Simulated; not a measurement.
# Geometry relaxation of FeCuSbH3 (part 1 of 2)

- system: FeCuSbH3 (P-6m2, 6 atoms in the cell)
- method: DFT PBE, scalar-relativistic, plane waves, PAW, spin-polarised

The structure was made by a generator, so it may or may not be a known phase. Figures and captions count atoms from 1; the log counts them from 0 in places.

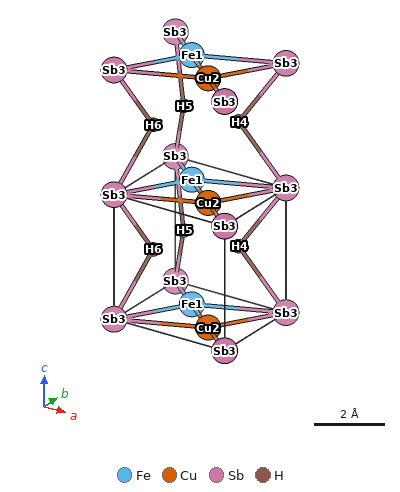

**Figure 1.** The structure as given in the input (ball-and-stick view of the cell of the calculation, repeated 1 × 1 × 2, seen slightly off an axis; atoms are numbered from 1 in the order of the input). An atom can appear more than once, as a periodic image.

## Input file
```yaml
crystal:
  lattice:
    - [4.98461197, 0.0, 0.0]
    - [-2.49230599, 4.3168006, 0.0]
    - [0.0, 0.0, 3.66491473]
  atoms:
    - { symbol: Fe, position: [0.33333333, 0.66666667, 0.0], spin: 4.0 }
    - { symbol: Cu, position: [0.66666667, 0.33333333, 0.0] }
    - { symbol: Sb, position: [0.0, 0.0, 0.0] }
    - { symbol: H, position: [0.66505067, 0.83252533, 0.5] }
    - { symbol: H, position: [0.16747467, 0.83252533, 0.5] }
    - { symbol: H, position: [0.16747467, 0.33494933, 0.5] }
basis:
  ecutwfc: 420
kpoints:
  mp_grid: { grid: [6, 6, 6] }
hamiltonian:
  xc: pbe
scf:
  occupations: { method: gaussian, width: 0.1 }
  lower_state_search: "off"
output:
  forces: true
  stress: true
  eigenvalues: true
  populations: true
magnetization:
  spin_polarized: true
relax:
  adjacent_minimum: "off"
  f_tol: 0.04
  max_steps: 70
  cell: { stress_tol: 0.4 }
```

Launch command:
```bash
dft run input.yaml --threads 1 --pin off --max-ram 2560MiB --backend cpu --events-out ev --progress --plain --runs-dir out
```

## The program's output
```
Engine: dft, x86_64-unknown-linux-gnu
Pseudopotentials: kind: paw
Pseudopotential: Fe, paw, valence charge 16, recommended cutoff 420 eV (normal), Fe.paw
Pseudopotential: Cu, paw, valence charge 19, recommended cutoff 420 eV (normal), Cu.paw
Pseudopotential: Sb, paw, valence charge 15, recommended cutoff 420 eV (normal), Sb.paw
Pseudopotential: H, paw, valence charge 1, recommended cutoff 420 eV (normal), H.paw
Functional definition: PBE
  parameter kappa = 0.804
  parameter beta = 0.06672455060314922
  exchange = pbe_x(kappa = kappa, mu = beta*pi^2/3)
  correlation = pbe_c(beta = beta)
Crystal: 6 atoms, lattice volume = 78.860 Å³
Basis set: ecut = 420 eV, 1555 PW (Γ), exchange–correlation on 72×72×50 points (8 copies of the dense FFT grid, shifted against one another)
Bands: 35, of which v1, the nominal top of the filled ones, is band 27 counted from 1 (26 counted from 0)
Symmetry: 12 space group operations
Space group: P-6m2 (ITA 187), of the structure as read, at distance tolerance 4.3e-5 Å
Magnetic group: BNS 187.209 (UNI 1439), of the structure as read, at distance tolerance 4.3e-5 Å
k-points: 28 of 216 (time reversal used)
Non-local potential: Fe, projectors of the file, l = 0: 3, l = 1: 2, l = 2: 3, l = 3: 1
Non-local potential: Cu, projectors of the file, l = 0: 3, l = 1: 2, l = 2: 3, l = 3: 1
Non-local potential: Sb, projectors of the file, l = 0: 2, l = 1: 2, l = 2: 2, l = 3: 2
Non-local potential: H, projectors of the file, l = 0: 2, l = 1: 1
PAW form: soft (Blöchl's): semilocal exchange-correlation on the pseudo side does not see the compensation charge
PAW one-centre angular grid: Fe, 590 points (default); XC on 64 Gauss nodes
PAW one-centre angular grid: Cu, 590 points (default); XC on 64 Gauss nodes
PAW one-centre angular grid: Sb, 590 points (default); XC on 64 Gauss nodes
PAW one-centre angular grid: H, 110 points (default); XC on 64 Gauss nodes
Initial density: superposition of atomic densities (chi_scale 0.1, normalization cell)
Starting moments: Σ|m| = 4 μB on 1 of 6 sites
Initial wavefunctions: pseudopotential atomic-orbital guess
Functional: x = pbe(κ = 0.804, μ = 0.2195149727645171), c = pbe(β = 0.06672455060314922)
SCF iter   1: F=—  HF=-17635.880346 eV  |F-HF|=—  |Δ(HF+E_count)|=         —  Δρ=2.79e-1 (↑1.58e-1 ↓2.79e-1)  dr2=1.32e2  dr2_m=8.53e0  M=1.498 μB ∫|m|=1.659 μB  β_m=0.30  ethr=3.10e-3  ⟨swp⟩=6.8  Hψ=7906  notcnv=0
preconditioner: auto → Kerker (q_TF=auto, 2.553 Å⁻¹)  [metal: Δε(μ)=0.004 eV  Ē_g=6.584 eV  σ=0.100 eV  W_gap=0.02  n_scr=26 (ndim 8)  ℏωp=21.7 eV  f_vac=0.000  D(μ)=15.87/eV (n_scr^D=282)]
spin=Collinear: Kerker preconditioning applied to the charge; magnetization (m = ρ↑ − ρ↓) channel mixes plain (no charge-response kernel on spin).
SCF iter   2: F=—  HF=-17644.611728 eV  |F-HF|=—  |Δ(HF+E_count)|=    8.73e0  Δρ=1.83e-1 (↑1.83e-1 ↓1.45e-1)  dr2=6.99e1  dr2_m=6.04e-1  M=3.389 μB ∫|m|=3.874 μB  β_m=0.30  ethr=3.10e-3  ⟨swp⟩=4.0  Hψ=5590  notcnv=0  defer=106
SCF iter   3: F=—  HF=-17634.215406 eV  |F-HF|=—  |Δ(HF+E_count)|=    1.04e1  Δρ=5.96e-2 (↑5.87e-2 ↓5.96e-2)  dr2=7.52e0  dr2_m=3.93e-2  M=3.587 μB ∫|m|=3.811 μB  β_m=0.30  ethr=3.10e-3  ⟨swp⟩=3.5  Hψ=5175  notcnv=0  defer=119
SCF iter   4: F=—  HF=-17633.008190 eV  |F-HF|=—  |Δ(HF+E_count)|=    1.21e0  Δρ=3.17e-2 (↑3.17e-2 ↓2.45e-2)  dr2=1.63e0  dr2_m=1.01e-1  M=3.402 μB ∫|m|=3.638 μB  β_m=0.30  ethr=3.10e-3  ⟨swp⟩=2.1  Hψ=4152  notcnv=0  defer=114
SCF iter   5: F=—  HF=-17632.897188 eV  |F-HF|=—  |Δ(HF+E_count)|=   1.11e-1  Δρ=2.97e-2 (↑1.84e-2 ↓2.97e-2)  dr2=3.24e-1  dr2_m=3.63e-1  M=3.114 μB ∫|m|=3.376 μB  β_m=0.30  ethr=3.07e-3  ⟨swp⟩=2.0  Hψ=3179  notcnv=0  defer=113
Mixer restart at iter 5: flushing history
spin-set hold released at iteration 5 (the charge has settled, or the pull on large starting moments outlasts its swing): the magnetisation degrees of freedom join the quasi-Newton model from the next iteration; the mixer history was flushed
SCF iter   6: F=—  HF=-17632.892056 eV  |F-HF|=—  |Δ(HF+E_count)|=   5.13e-3  Δρ=1.77e-2 (↑1.77e-2 ↓1.17e-2)  dr2=1.88e-1  dr2_m=1.10e-1  M=3.185 μB ∫|m|=3.463 μB  β_m=0.35  ethr=6.11e-4  ⟨swp⟩=2.0  Hψ=3223  notcnv=0  defer=112
SCF iter   7: F=—  HF=-17632.908061 eV  |F-HF|=—  |Δ(HF+E_count)|=   1.60e-2  Δρ=2.23e-2 (↑1.00e-2 ↓2.23e-2)  dr2=2.05e-1  dr2_m=1.81e-1  M=2.983 μB ∫|m|=3.282 μB  β_m=0.33  ethr=3.55e-4  ⟨swp⟩=2.0  Hψ=2679  notcnv=0  defer=112
SCF iter   8: F=—  HF=-17632.940557 eV  |F-HF|=—  |Δ(HF+E_count)|=   3.25e-2  Δρ=1.07e-2 (↑1.07e-2 ↓7.61e-3)  dr2=1.51e-1  dr2_m=8.39e-3  M=3.071 μB ∫|m|=3.387 μB  β_m=0.42  ethr=3.55e-4  ⟨swp⟩=2.0  Hψ=3187  notcnv=0  defer=113
SCF iter   9: F=—  HF=-17632.916970 eV  |F-HF|=—  |Δ(HF+E_count)|=   2.36e-2  Δρ=2.76e-3 (↑1.76e-3 ↓2.76e-3)  dr2=1.75e-2  dr2_m=1.32e-3  M=2.892 μB ∫|m|=3.232 μB  β_m=0.59  ethr=2.85e-4  ⟨swp⟩=2.0  Hψ=2676  notcnv=0  defer=113
SCF iter  10: F=—  HF=-17632.916841 eV  |F-HF|=—  |Δ(HF+E_count)|=   1.29e-4  Δρ=1.09e-3 (↑7.88e-4 ↓1.09e-3)  dr2=3.39e-3  dr2_m=7.88e-5  M=2.921 μB ∫|m|=3.254 μB  β_m=0.63  ethr=3.31e-5  ⟨swp⟩=1.5  Hψ=1981  notcnv=0  defer=113
SCF iter  11: F=—  HF=-17632.916647 eV  |F-HF|=—  |Δ(HF+E_count)|=   1.94e-4  Δρ=5.76e-4 (↑2.31e-4 ↓5.76e-4)  dr2=4.21e-4  dr2_m=4.23e-5  M=2.938 μB ∫|m|=3.270 μB  β_m=0.81  ethr=6.39e-6  ⟨swp⟩=1.3  Hψ=1920  notcnv=0  defer=113
SCF iter  12: F=—  HF=-17632.916691 eV  |F-HF|=—  |Δ(HF+E_count)|=   4.44e-5  Δρ=2.41e-4 (↑1.85e-4 ↓2.41e-4)  dr2=1.20e-4  dr2_m=4.60e-6  M=2.934 μB ∫|m|=3.268 μB  β_m=0.91  ethr=7.93e-7  ⟨swp⟩=2.0  Hψ=2397  notcnv=0  defer=110
SCF iter  13: F=—  HF=-17632.916699 eV  |F-HF|=—  |Δ(HF+E_count)|=   7.86e-6  Δρ=1.86e-4 (↑7.28e-5 ↓1.86e-4)  dr2=5.95e-5  dr2_m=2.84e-6  M=2.933 μB ∫|m|=3.267 μB  β_m=0.95  ethr=2.26e-7  ⟨swp⟩=2.0  Hψ=2343  notcnv=0  defer=110
SCF iter  14: F=—  HF=-17632.916707 eV  |F-HF|=—  |Δ(HF+E_count)|=   7.48e-6  Δρ=3.45e-5 (↑3.44e-5 ↓3.45e-5)  dr2=3.00e-6  dr2_m=8.32e-8  M=2.936 μB ∫|m|=3.270 μB  β_m=0.95  ethr=1.12e-7  ⟨swp⟩=1.2  Hψ=1952  notcnv=0  defer=110
SCF iter  15: F=—  HF=-17632.916707 eV  |F-HF|=—  |Δ(HF+E_count)|=   1.41e-7  Δρ=1.24e-5 (↑1.01e-5 ↓1.24e-5)  dr2=3.64e-7  dr2_m=8.05e-9  M=2.935 μB ∫|m|=3.269 μB  β_m=0.89  ethr=5.66e-9  ⟨swp⟩=1.8  Hψ=2139  notcnv=0  defer=110
SCF iter  16: F=—  HF=-17632.916707 eV  |F-HF|=—  |Δ(HF+E_count)|=   3.55e-8  Δρ=1.54e-5 (↑1.37e-5 ↓1.54e-5)  dr2=4.39e-7  dr2_m=5.97e-9  M=2.935 μB ∫|m|=3.269 μB  β_m=0.75  ethr=1.89e-10  ⟨swp⟩=10.3  Hψ=8659  notcnv=0
iter 17 did not close the SCF: its close was put off until two iterations running show no level that it waits for move by more than its bar (scf_convergence_deferred on its scf_iter line)
SCF iter  17: F=-17632.916707 eV  HF=-17632.916707 eV  |F-HF|=6.73e-8  |Δ(HF+E_count)|=   6.95e-8  Δρ=6.98e-6 (↑4.26e-6 ↓6.98e-6)  dr2=7.67e-8  dr2_m=5.50e-9  M=2.935 μB ∫|m|=3.269 μB  β_m=0.87  ethr=1.89e-10  ⟨swp⟩=2.4  Hψ=5901  notcnv=0
SCF iter  18: F=-17632.916707 eV  HF=-17632.916707 eV  |F-HF|=1.37e-8  |Δ(HF+E_count)|=   3.92e-9  Δρ=2.98e-6 (↑1.55e-6 ↓2.98e-6)  dr2=1.45e-8  dr2_m=5.04e-10  M=2.935 μB ∫|m|=3.269 μB  ethr=1.45e-10  ⟨swp⟩=2.0  Hψ=5634  notcnv=0
SCF 1 converged in 18 iterations: F = -17632.916707 eV  dr2 = 1.45e-8
  greatest PAW one-centre occupation: 1.004 electrons in one spin orbital (limit 2), on the Fe atom at site 0 (counted from 0), in its partial waves of l = 1
relax step   1: F+E_penalty+E_count = -17632.91670688 eV  Δ(F+E_penalty+E_count) = +0.000e0 eV  max|allowed force component| = 4.891e-1 eV/Å  Δτ_max = 0.0000 Å  P = -11.633 GPa  Ω = 78.860 Å³  (18 SCF iters, dr2 threshold 1.00e-7 eV, accepted)
Crystal: 6 atoms, lattice volume = 70.265 Å³
Basis set: ecut = 420 eV, 1307 PW (Γ), exchange–correlation on 72×72×50 points (8 copies of the dense FFT grid, shifted against one another)
Initial density: handed on by an earlier stage of this run
Starting moments: Σ|m| = 4 μB on 1 of 6 sites; this step starts from the density that it was given
Initial wavefunctions: those handed on with the density
iter 1 solved again at ethr=1.31e-3 eV; its pass at ethr=3.10e-3 eV (dr2=6.95e-1 eV) is discarded
SCF iter   1: F=—  HF=-17633.633174 eV  |F-HF|=—  |Δ(HF+E_count)|=         —  Δρ=2.81e-2 (↑1.50e-2 ↓2.81e-2)  dr2=6.97e-1  dr2_m=2.03e-1  M=2.576 μB ∫|m|=2.951 μB  β_m=0.30  ethr=1.31e-3  ⟨swp⟩=1.0  Hψ=9742  notcnv=0
preconditioner: auto → Kerker (q_TF=auto, 2.603 Å⁻¹)  [metal: Δε(μ)=0.008 eV  Ē_g=7.309 eV  σ=0.100 eV  W_gap=0.05  n_scr=20 (ndim 8)  ℏωp=23.0 eV  f_vac=0.000  D(μ)=4.75/eV (n_scr^D=44)]
spin=Collinear: Kerker preconditioning applied to the charge; magnetization (m = ρ↑ − ρ↓) channel mixes plain (no charge-response kernel on spin).
SCF iter   2: F=—  HF=-17633.607251 eV  |F-HF|=—  |Δ(HF+E_count)|=   2.59e-2  Δρ=1.42e-2 (↑1.42e-2 ↓6.27e-3)  dr2=1.54e-1  dr2_m=2.06e-2  M=2.763 μB ∫|m|=3.107 μB  β_m=0.29  ethr=1.31e-3  ⟨swp⟩=2.1  Hψ=2862  notcnv=0
SCF iter   3: F=—  HF=-17633.591466 eV  |F-HF|=—  |Δ(HF+E_count)|=   1.58e-2  Δρ=1.52e-2 (↑7.57e-3 ↓1.52e-2)  dr2=1.54e-1  dr2_m=7.78e-2  M=2.573 μB ∫|m|=2.963 μB  β_m=0.16  ethr=2.90e-4  ⟨swp⟩=2.0  Hψ=3251  notcnv=0  defer=122
SCF iter   4: F=—  HF=-17633.586072 eV  |F-HF|=—  |Δ(HF+E_count)|=   5.39e-3  Δρ=7.51e-3 (↑7.51e-3 ↓4.71e-3)  dr2=3.11e-2  dr2_m=1.95e-2  M=2.635 μB ∫|m|=3.014 μB  β_m=0.16  ethr=2.90e-4  ⟨swp⟩=2.0  Hψ=2091  notcnv=0  defer=122
SCF iter   5: F=—  HF=-17633.583041 eV  |F-HF|=—  |Δ(HF+E_count)|=   3.03e-3  Δρ=3.96e-3 (↑3.96e-3 ↓2.42e-3)  dr2=9.13e-3  dr2_m=5.24e-3  M=2.580 μB ∫|m|=2.980 μB  β_m=0.43  ethr=5.87e-5  ⟨swp⟩=2.2  Hψ=2365  notcnv=0  defer=122
SCF iter   6: F=—  HF=-17633.583007 eV  |F-HF|=—  |Δ(HF+E_count)|=   3.33e-5  Δρ=3.00e-3 (↑1.40e-3 ↓3.00e-3)  dr2=9.25e-3  dr2_m=1.41e-3  M=2.522 μB ∫|m|=2.947 μB  β_m=0.48  ethr=1.72e-5  ⟨swp⟩=2.0  Hψ=2979  notcnv=0  defer=126
SCF iter   7: F=—  HF=-17633.582193 eV  |F-HF|=—  |Δ(HF+E_count)|=   8.14e-4  Δρ=3.65e-4 (↑3.65e-4 ↓3.52e-4)  dr2=2.83e-4  dr2_m=3.39e-5  M=2.514 μB ∫|m|=2.940 μB  β_m=0.74  ethr=1.72e-5  ⟨swp⟩=1.2  Hψ=2197  notcnv=0  defer=127
SCF iter   8: F=—  HF=-17633.582299 eV  |F-HF|=—  |Δ(HF+E_count)|=   1.06e-4  Δρ=3.12e-4 (↑2.45e-4 ↓3.12e-4)  dr2=2.34e-4  dr2_m=1.65e-6  M=2.519 μB ∫|m|=2.944 μB  β_m=0.87  ethr=5.34e-7  ⟨swp⟩=2.0  Hψ=2394  notcnv=0  defer=128
SCF iter   9: F=—  HF=-17633.582293 eV  |F-HF|=—  |Δ(HF+E_count)|=   5.87e-6  Δρ=2.41e-4 (↑1.03e-4 ↓2.41e-4)  dr2=5.78e-5  dr2_m=6.39e-6  M=2.524 μB ∫|m|=2.947 μB  β_m=0.85  ethr=4.42e-7  ⟨swp⟩=1.1  Hψ=1843  notcnv=0  defer=128
SCF iter  10: F=—  HF=-17633.582285 eV  |F-HF|=—  |Δ(HF+E_count)|=   7.56e-6  Δρ=6.04e-5 (↑3.02e-5 ↓6.04e-5)  dr2=2.48e-6  dr2_m=9.97e-7  M=2.523 μB ∫|m|=2.947 μB  β_m=0.93  ethr=1.09e-7  ⟨swp⟩=2.0  Hψ=2206  notcnv=0  defer=128
SCF iter  11: F=—  HF=-17633.582285 eV  |F-HF|=—  |Δ(HF+E_count)|=   6.38e-8  Δρ=2.00e-5 (↑2.00e-5 ↓1.89e-5)  dr2=1.01e-6  dr2_m=9.60e-9  M=2.524 μB ∫|m|=2.947 μB  β_m=0.83  ethr=4.68e-9  ⟨swp⟩=2.0  Hψ=3054  notcnv=0  defer=128
SCF iter  12: F=-17633.582285 eV  HF=-17633.582285 eV  |F-HF|=7.55e-9  |Δ(HF+E_count)|=   7.64e-8  Δρ=8.39e-6 (↑4.74e-6 ↓8.39e-6)  dr2=1.82e-8  dr2_m=2.59e-8  M=2.524 μB ∫|m|=2.948 μB  ethr=1.13e-9  ⟨swp⟩=7.8  Hψ=7497  notcnv=0
SCF 2 converged in 12 iterations: F = -17633.582285 eV  dr2 = 1.82e-8
  greatest PAW one-centre occupation: 1.003 electrons in one spin orbital (limit 2), on the Fe atom at site 0 (counted from 0), in its partial waves of l = 1
relax step   2: F+E_penalty+E_count = -17633.58228525 eV  Δ(F+E_penalty+E_count) = -6.656e-1 eV  max|allowed force component| = 5.426e-1 eV/Å  Δτ_max = 0.0667 Å  P = -8.492 GPa  Ω = 70.265 Å³  energy of the carried Pulay correction = +5.930e-3 eV  (12 SCF iters, dr2 threshold 6.00e-7 eV, accepted)
[... from here on the SCF iterations and repeated set-up lines of each step are left out, up to the last step ...]
SCF 3 converged in 22 iterations: F = -17634.363760 eV  dr2 = 6.39e-9
relax step   3: F+E_penalty+E_count = -17634.36375955 eV  Δ(F+E_penalty+E_count) = -7.815e-1 eV  max|allowed force component| = 8.422e-1 eV/Å  Δτ_max = 0.1707 Å  P = -6.362 GPa  Ω = 61.352 Å³  energy of the carried Pulay correction = +1.285e-2 eV  (22 SCF iters, dr2 threshold 6.00e-7 eV, accepted)
SCF 4 converged in 15 iterations: F = -17634.942463 eV  dr2 = 2.14e-8
relax step   4: F+E_penalty+E_count = -17634.94246273 eV  Δ(F+E_penalty+E_count) = -5.787e-1 eV  max|allowed force component| = 5.480e-1 eV/Å  Δτ_max = 0.1654 Å  P = +1.292 GPa  Ω = 56.635 Å³  energy of the carried Pulay correction = +1.688e-2 eV  (15 SCF iters, dr2 threshold 6.00e-7 eV, accepted)
SCF 5 converged in 14 iterations: F = -17635.225911 eV  dr2 = 2.32e-9
relax step   5: F+E_penalty+E_count = -17635.22591079 eV  Δ(F+E_penalty+E_count) = -2.834e-1 eV  max|allowed force component| = 4.125e-1 eV/Å  Δτ_max = 0.1462 Å  P = +3.880 GPa  Ω = 56.508 Å³  energy of the carried Pulay correction = +1.700e-2 eV  (14 SCF iters, dr2 threshold 6.00e-7 eV, accepted)
SCF 6 converged in 17 iterations: F = -17635.327198 eV  dr2 = 1.27e-9
relax step   6: F+E_penalty+E_count = -17635.32719836 eV  Δ(F+E_penalty+E_count) = -1.013e-1 eV  max|allowed force component| = 6.264e-2 eV/Å  Δτ_max = 0.0486 Å  P = +0.744 GPa  Ω = 58.072 Å³  energy of the carried Pulay correction = +1.563e-2 eV  (17 SCF iters, dr2 threshold 6.00e-7 eV, accepted)
SCF 7 converged in 21 iterations: F = -17635.262351 eV  dr2 = 8.61e-10
relax step   7: F+E_penalty+E_count = -17635.26235144 eV  Δ(F+E_penalty+E_count) = +6.485e-2 eV  max|allowed force component| = 1.383e-1 eV/Å  Δτ_max = 0.0354 Å  P = +2.245 GPa  Ω = 59.053 Å³  energy of the carried Pulay correction = +1.478e-2 eV  (21 SCF iters, dr2 threshold 6.00e-7 eV, rejected (line search))
SCF 8 converged in 18 iterations: F = -17635.350566 eV  dr2 = 2.21e-9
relax step   8: F+E_penalty+E_count = -17635.35056618 eV  Δ(F+E_penalty+E_count) = -2.337e-2 eV  max|allowed force component| = 4.859e-3 eV/Å  Δτ_max = 0.0074 Å  P = -0.400 GPa  Ω = 59.170 Å³  energy of the carried Pulay correction = +1.468e-2 eV  (18 SCF iters, accepted)
SCF 9 converged in 14 iterations: F = -17635.351222 eV  dr2 = 2.16e-9
relax step   9: F+E_penalty+E_count = -17635.35122210 eV  Δ(F+E_penalty+E_count) = -6.559e-4 eV  max|allowed force component| = 4.104e-3 eV/Å  Δτ_max = 0.0024 Å  P = +0.018 GPa  Ω = 59.001 Å³  energy of the carried Pulay correction = +1.483e-2 eV  (14 SCF iters, accepted)
Basis set: ecut = 420 eV, 1143 PW (Γ), exchange–correlation on 72×72×40 points (8 copies of the dense FFT grid, shifted against one another)
Initial wavefunctions: pseudopotential atomic-orbital guess (no wavefunctions were taken with the density)
iter 1 solved again at ethr=1.10e-7 eV; its pass at ethr=3.10e-3 eV (dr2=5.81e-5 eV) is discarded
SCF iter   1: F=—  HF=-17635.341545 eV  |F-HF|=—  |Δ(HF+E_count)|=         —  Δρ=2.96e-4 (↑2.96e-4 ↓2.96e-4)  dr2=2.83e-5  dr2_m=1.98e-12  M=0.000 μB ∫|m|=0.000 μB  β_m=0.30  ethr=1.10e-7  ⟨swp⟩=3.1  Hψ=12938  notcnv=0
preconditioner: auto → Kerker (q_TF=auto, 2.680 Å⁻¹)  [metal: Δε(μ)=0.078 eV  Ē_g=15.485 eV  σ=0.100 eV  W_gap=0.38  n_scr=26 (ndim 8)  ℏωp=29.4 eV  f_vac=0.000  D(μ)=2.60/eV (n_scr^D=26)]
spin=Collinear: Kerker preconditioning applied to the charge; magnetization (m = ρ↑ − ρ↓) channel mixes plain (no charge-response kernel on spin).
SCF iter   2: F=—  HF=-17635.341582 eV  |F-HF|=—  |Δ(HF+E_count)|=   3.67e-5  Δρ=3.09e-4 (↑3.09e-4 ↓3.09e-4)  dr2=1.04e-4  dr2_m=1.40e-12  M=0.000 μB ∫|m|=0.000 μB  β_m=0.56  ethr=5.34e-8  ⟨swp⟩=2.0  Hψ=3336  notcnv=0
SCF iter   3: F=—  HF=-17635.341619 eV  |F-HF|=—  |Δ(HF+E_count)|=   3.74e-5  Δρ=1.75e-4 (↑1.75e-4 ↓1.75e-4)  dr2=5.27e-5  dr2_m=8.03e-13  M=0.000 μB ∫|m|=0.000 μB  β_m=0.58  ethr=5.34e-8  ⟨swp⟩=2.0  Hψ=2666  notcnv=0
SCF iter   4: F=—  HF=-17635.341636 eV  |F-HF|=—  |Δ(HF+E_count)|=   1.68e-5  Δρ=2.37e-4 (↑2.37e-4 ↓2.37e-4)  dr2=1.05e-4  dr2_m=7.80e-13  M=0.000 μB ∫|m|=0.000 μB  β_m=0.58  ethr=5.34e-8  ⟨swp⟩=2.0  Hψ=3170  notcnv=0
SCF iter   5: F=—  HF=-17635.341624 eV  |F-HF|=—  |Δ(HF+E_count)|=   1.22e-5  Δρ=4.10e-5 (↑4.09e-5 ↓4.10e-5)  dr2=3.65e-6  dr2_m=6.73e-13  M=0.000 μB ∫|m|=0.000 μB  β_m=0.76  ethr=5.34e-8  ⟨swp⟩=2.0  Hψ=2552  notcnv=0
SCF iter   6: F=—  HF=-17635.341615 eV  |F-HF|=—  |Δ(HF+E_count)|=   8.57e-6  Δρ=1.18e-5 (↑1.18e-5 ↓1.18e-5)  dr2=1.52e-7  dr2_m=7.14e-13  M=0.000 μB ∫|m|=0.000 μB  β_m=0.88  ethr=6.89e-9  ⟨swp⟩=2.1  Hψ=2273  notcnv=0
SCF iter   7: F=—  HF=-17635.341615 eV  |F-HF|=—  |Δ(HF+E_count)|=   3.65e-8  Δρ=4.71e-6 (↑4.71e-6 ↓4.66e-6)  dr2=3.78e-8  dr2_m=9.95e-13  M=0.000 μB ∫|m|=0.000 μB  β_m=0.77  ethr=2.87e-10  ⟨swp⟩=2.0  Hψ=2282  notcnv=0
SCF iter   8: F=-17635.341615 eV  HF=-17635.341615 eV  |F-HF|=2.30e-9  |Δ(HF+E_count)|=   4.24e-9  Δρ=1.21e-6 (↑1.15e-6 ↓1.21e-6)  dr2=3.11e-9  dr2_m=7.53e-13  M=0.000 μB ∫|m|=0.000 μB  ethr=7.25e-12  ⟨swp⟩=3.0  Hψ=6952  notcnv=0
the starting moments were not kept: the SCF closed with an absolute magnetisation of 1.4e-5 μB, where they sum to 4 μB in size (1 site). That is at most 0.1 of that sum. Measured as dr2_m measures the in/out step, that magnetisation stands 2.7e-10 eV from none, at or under the dr2_threshold of 3.8e-9 eV: it is no larger than a step whose dr2_m would equal this threshold.
SCF 10 converged in 8 iterations: F = -17635.341615 eV  dr2 = 3.11e-9
relax step  10: F+E_penalty+E_count = -17635.34161520 eV  Δ(F+E_penalty+E_count) = +9.607e-3 eV  max|allowed force component| = 3.540e-3 eV/Å  Δτ_max = 0.0000 Å  P = -0.037 GPa  Ω = 59.001 Å³  stress off target by 4.57e-2 GPa  SCF on the basis re-selected at this cell (its energy is not comparable with the rows above)  (8 SCF iters)
```

Timing: the PBE cell relaxation behind this (6 atoms in its input) took 3.1 min of wall time on one thread of Intel Xeon Platinum 8488C (Sapphire Rapids), with a peak memory of 0.53 GiB. The host was shared, so the time is rough. The program was a development build.
